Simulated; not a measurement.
## Single-point calculation, with input and output: C2H5NOZn

C2H5NOZn, SMILES C[N]([ZnH])C=O, computed with RKS wPBEh/cc-pVTZ-DK.

The geometry comes from this level: PBE0-D4/def2-TZVP.

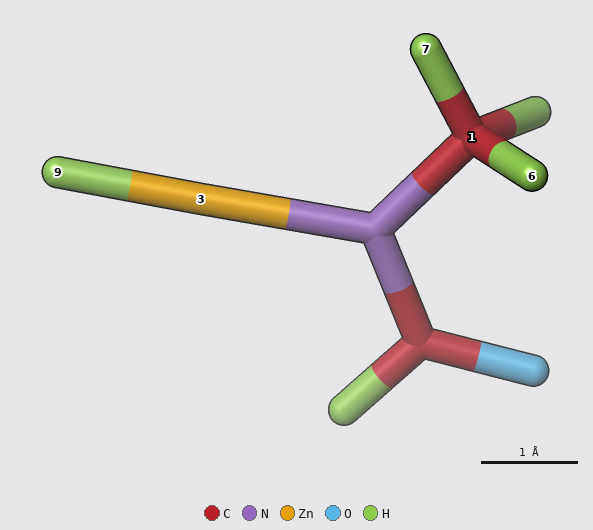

Figure 1. The structure (stick view, seen at a tilt; atoms are numbered from 1 in the order of the input). Sticks mark near contacts. Bond lengths as drawn: C–H 1.09 to 1.11 Å, C–N 1.35 to 1.46 Å, C–O 1.21 Å, H–Zn 1.52 Å and N–Zn 1.85 Å.

Input
```yaml
crystal:
  periodic: [false, false, false]
  atoms:
    - {symbol: C, position_ang: [-0.555595, 0.355489, 1.087898]}
    - {symbol: N, position_ang: [0.086684, -0.086294, -0.140800]}
    - {symbol: Zn, position_ang: [0.801327, -1.775243, -0.376292]}
    - {symbol: C, position_ang: [0.135281, 0.832862, -1.133610]}
    - {symbol: O, position_ang: [-0.303518, 1.960754, -1.074413]}
    - {symbol: H, position_ang: [-0.041059, 1.222844, 1.509726]}
    - {symbol: H, position_ang: [-0.546249, -0.448702, 1.825847]}
    - {symbol: H, position_ang: [-1.592350, 0.649769, 0.904796]}
    - {symbol: H, position_ang: [1.382611, -3.167353, -0.550348]}
    - {symbol: H, position_ang: [0.632888, 0.455874, -2.052804]}
basis:
  gaussian: {orbitals: cc-pVTZ-DK}
hamiltonian: {xc: {name: wPBEh}, pseudopotentials: {relativity: scalar}}
```

Hardware: 4 threads of Arm Neoverse V1, 23 GiB of memory available, shared host.

Command:
```bash
dft run in.yaml --threads 4 --pin off --events-out ev --progress --plain --max-ram 10444MiB
```

Output
```
Functional definition: wPBEh
  name "wPBEh"
  cite "Heyd, Scuseria & Ernzerhof, J. Chem. Phys. 118, 8207 (2003) doi:10.1063/1.1564060"
  cite "Krukau, Vydrov, Izmaylov & Scuseria, J. Chem. Phys. 125, 224106 (2006) doi:10.1063/1.2404663"
  cite "Heyd & Scuseria, J. Chem. Phys. 120, 7274 (2004) doi:10.1063/1.1668634"
  cite "Ernzerhof & Perdew, J. Chem. Phys. 109, 3313 (1998) doi:10.1063/1.476928"
  cite "Perdew, Burke & Ernzerhof, Phys. Rev. Lett. 77, 3865 (1996) doi:10.1103/PhysRevLett.77.3865"
  parent pbe
  parameter a = 0.25
  parameter omega = 0.11/bohr
  exchange = wpbe_x - a*pbe_x_sr(omega) + a*exact_x_sr(omega)
  correlation = pbe_c
1634 factors; their error is unknown
107 factors; integrals over basis functions are off by at most 2.1e-6 eV
mean field evaluation 1: about -54544.6001 eV, gradient 7.7e1 eV
mean field evaluation 2: about -54433.9874 eV, gradient 2.1e2 eV
mean field evaluation 4: about -54554.1245 eV, gradient 1.8e1 eV
mean field evaluation 8: about -54554.7148 eV, gradient 3.0e-1 eV
mean field evaluation 16: about -54554.8807 eV, gradient 3.6e-4 eV
mean field -54554.88072103 eV, -2004.8548878714 hartree, gradient 3.4e-5 eV, S^2 0.000000; 0 other end points of the search recorded, 0 dependent functions left out
reference -54554.88076781 eV, -2004.8548895908 hartree; 31, 31 occupied and 227, 227 virtual orbitals, 1634 factors
Total energy: -54554.88076781 eV, -2004.8548895908 hartree
Relativity: scalar
```

Key numbers

- outcome: converged
- total energy: −54554.8808 eV
- SCF solution under orbital rotations: stable
- wall time: 4 s (CPU time 14 s)
- peak memory: 0.64 GiB
